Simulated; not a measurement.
# B2HCl+ (doublet): the correlation ladder, def2-QZVPP

How much of the correlation energy of B2HCl+ (doublet) does each wave-function method recover here?

The runs use an electronic-structure code, Gaussian basis; def2-QZVPP, core rule «outside noble gas», up to 7 orbitals frozen.

The runs, in order: UHF; ROHF; CCSD(T) on UHF.

2 further runs of the same task are left out: 2 set aside as unsound or not needed.

## Step 1: The system

The geometry is a PBE0/def2-TZVP stationary point (not a proven minimum) of the parent state, kept for this charge and spin.

4 atoms, charge 1, spin multiplicity 2.

Atoms are counted from 1 here; the program's logs count them from 0.

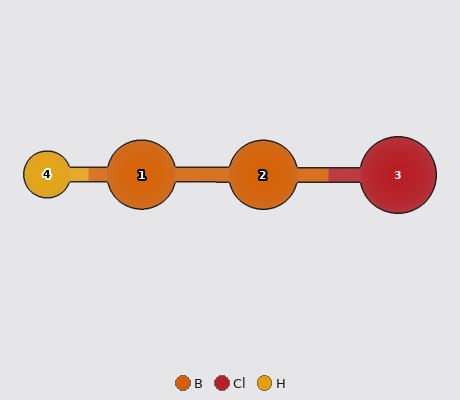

The structure; boron orange, chlorine red, hydrogen amber; atoms are numbered from 1 in the order of the file.

In the tables R marks a restricted open-shell determinant and U an unrestricted one; energies count from the table's Hartree-Fock row.

## Step 2: UHF

File in.yaml:

```yaml
crystal:
  periodic: [false, false, false]
  atoms:
    - {symbol: B, position_ang: [0.000000, 0.000000, 0.883625]}
    - {symbol: B, position_ang: [0.000000, 0.000000, -0.631972]}
    - {symbol: Cl, position_ang: [0.000000, 0.000000, -2.309722]}
    - {symbol: H, position_ang: [0.000000, 0.000000, 2.058069]}
basis:
  gaussian: {orbitals: "def2-QZVPP.json"}
total_charge: 1
magnetization: {spin_polarized: true, initial_magnetization: 1}
hamiltonian: {xc: hf}
output: {orbitals: {seedname: orbitals}}
```

Started as:

```sh
> dft run in.yaml --threads 1 --pin off --events-out ev --progress --plain --max-ram 2393MiB
```

Standard output:

```text
Functional definition: HF
  name "HF"
  cite "Fock, Z. Phys. 61, 126 (1930) doi:10.1007/BF01340294"
  parent pbe
  exchange = exact_x
  correlation = 0
980 factors; their error is unknown
mean field evaluation 1: about -13852.7035 eV, gradient 1.5e1 eV
mean field evaluation 2: about -13854.1264 eV, gradient 6.5e0 eV
mean field evaluation 4: about -13854.3504 eV, gradient 5.0e-1 eV
mean field evaluation 8: about -13854.3540 eV, gradient 1.1e-1 eV
mean field evaluation 16: about -13852.7694 eV, gradient 1.5e1 eV
mean field -13854.41859124 eV, -509.1404923660 hartree, gradient 2.3e-5 eV, S^2 0.757538; 0 other end points of the search recorded, 0 dependent functions left out
reference -13854.41859124 eV, -509.1404923660 hartree; 14, 13 occupied and 200, 201 virtual orbitals, 980 factors
Total energy: -13854.41859124 eV, -509.1404923660 hartree
```

Run time: 4.7 s. Hardware: 1 thread of Intel Xeon at 2.80GHz, shared host; peak memory 0.42 GiB.

From the report: ⟨S²⟩ of the determinant 0.758 (pure doublet: 0.75).

## Step 3: ROHF

in.yaml, as its differences from that of step 2:

```diff
@@ -10,3 +10,3 @@
 total_charge: 1
-magnetization: {spin_polarized: true, initial_magnetization: 1}
+magnetization: {spin_polarized: false, initial_magnetization: 1}
 hamiltonian: {xc: hf}
```

The command is unchanged.

Standard output:

```text
Functional definition: HF
  name "HF"
  cite "Fock, Z. Phys. 61, 126 (1930) doi:10.1007/BF01340294"
  parent pbe
  exchange = exact_x
  correlation = 0
980 factors; their error is unknown
mean field evaluation 1: about -13852.6984 eV, gradient 2.1e1 eV
mean field evaluation 2: about -13854.0249 eV, gradient 9.5e0 eV
mean field evaluation 4: about -13854.2766 eV, gradient 6.3e-1 eV
mean field evaluation 8: about -13854.3422 eV, gradient 5.8e-1 eV
mean field evaluation 16: about -13726.4833 eV, gradient 2.6e2 eV
mean field -13854.34232241 eV, -509.1376895382 hartree, gradient 2.6e-5 eV, S^2 0.750000; 0 other end points of the search recorded, 0 dependent functions left out
reference -13854.34232241 eV, -509.1376895382 hartree; 14, 13 occupied and 200, 201 virtual orbitals, 980 factors
Total energy: -13854.34232241 eV, -509.1376895382 hartree
```

Run time: 3.3 s. Hardware: 1 thread of Intel Xeon at 2.80GHz, shared host; peak memory 0.4 GiB.

## Step 4: CCSD(T) on UHF

in.yaml, as its differences from that of step 3:

```diff
@@ -10,4 +10,3 @@
 total_charge: 1
-magnetization: {spin_polarized: false, initial_magnetization: 1}
-hamiltonian: {xc: hf}
-output: {orbitals: {seedname: orbitals}}
+magnetization: {spin_polarized: true, initial_magnetization: 1}
+correlation: {method: ccsd_t, electrons: outside_noble_gas}
```

Started as:

```sh
> dft run in.yaml --threads 4 --pin off --events-out ev --progress --plain --max-ram 9574MiB
```

Standard output, shortened:

```text
Functional definition: HF
  name "HF"
  cite "Fock, Z. Phys. 61, 126 (1930) doi:10.1007/BF01340294"
  parent pbe
[...]
1282 factors; integrals over basis functions are off by at most 1.2e-3 eV
[...]
mean field -13854.41878928 eV, -509.1404996438 hartree, gradient 3.8e-6 eV, S^2 0.757538; 2 other end points of the search recorded, 0 dependent functions left out
7 core orbitals not correlated: weight in the atoms' cores, before any rotation towards them, 1.000 or more for the frozen orbitals, at most 0.000 for the correlated occupied ones
reference -13854.41878928 eV, -509.1404996438 hartree; 7, 6 occupied and 200, 201 virtual orbitals, 1282 factors
second order -9.42629765 eV of doubles, -0.00000000 eV of singles
cycle   1  -9.95874755 eV  change   -5.3e-1 eV  update   8.2e-2
[...]
cycle  11  -10.30916642 eV  change    2.2e-6 eV  update   9.1e-6
perturbative correction -0.49247581 eV, -0.0180981521 hartree
Total energy: -13865.22043151 eV, -509.5374526740 hartree
```

It took 19 s on 4 threads of Intel Xeon at 2.80GHz, shared host; peak memory 3.3 GiB.

From the report: ⟨S²⟩ of the determinant 0.758 (pure doublet: 0.75); correlation -10.8016 eV; T1 0.019; largest double amplitude 0.06.

## Step 5: All levels against the top one

No level here is safe as a reference; UCCSD(T) serves as a yardstick only. Rows without a time come out of other runs: HF, MP2 and CCSD of CCSD(T), CCSDT of CCSDT(Q).

```csv
method,energy from the lowest RHF (meV),from UCCSD(T) (meV),time
RHF,0.0,+10878.1,
UHF,-76.5,+10801.6,
UMP2,-9502.8,+1375.3,
UCCSD,-10385.6,+492.5,
UCCSD(T),-10878.1,0,19 s
```

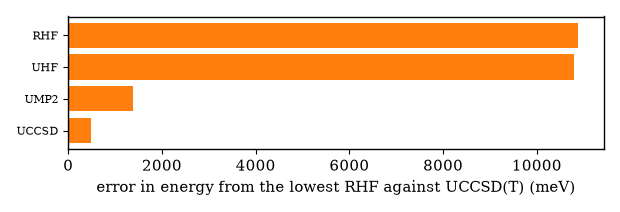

Error of each method against UCCSD(T).

## Step 6: What came out

| quantity | value |
| --- | --- |
| UCCSD(T) below the RHF energy | -10.8781 eV |
| UMP2 from UCCSD(T) | +1375.3 meV |
